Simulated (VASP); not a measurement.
# How the atoms sit in CdTe

CdTe in the cubic space group F4̄3m, a = 6.498 Å. This is the relaxed structure, by PBEsol in VASP.

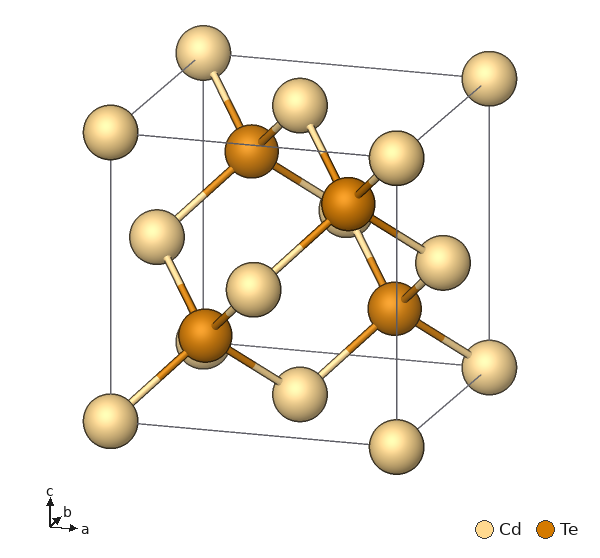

The picture shows more atoms than one cell owns: a corner is shared by eight cells, an edge by four and a face by two. That gives:

```
element        place  drawn  share of each  atoms
     Cd  at a corner      8            1/8      1
     Cd    on a face      6            1/2      3
     Te       inside      4              1      4
```

So the cell holds 4 Cd and 4 Te, which is four formula units of CdTe.

Its volume is 274.39 Å³ and the atoms in it weigh 960.06 u, so the density is 960.06 × 1.6605 / 274.39 = 5.81 g/cm³.

Cost of the run (VASP, cell relaxation, PBEsol, spin-orbit, CdTe, 2 atoms, k-mesh 6×6×6, cutoff 450 eV): 43 s of wall time on 4 MPI ranks of Intel Xeon 6975P-C (Granite Rapids), shared host.
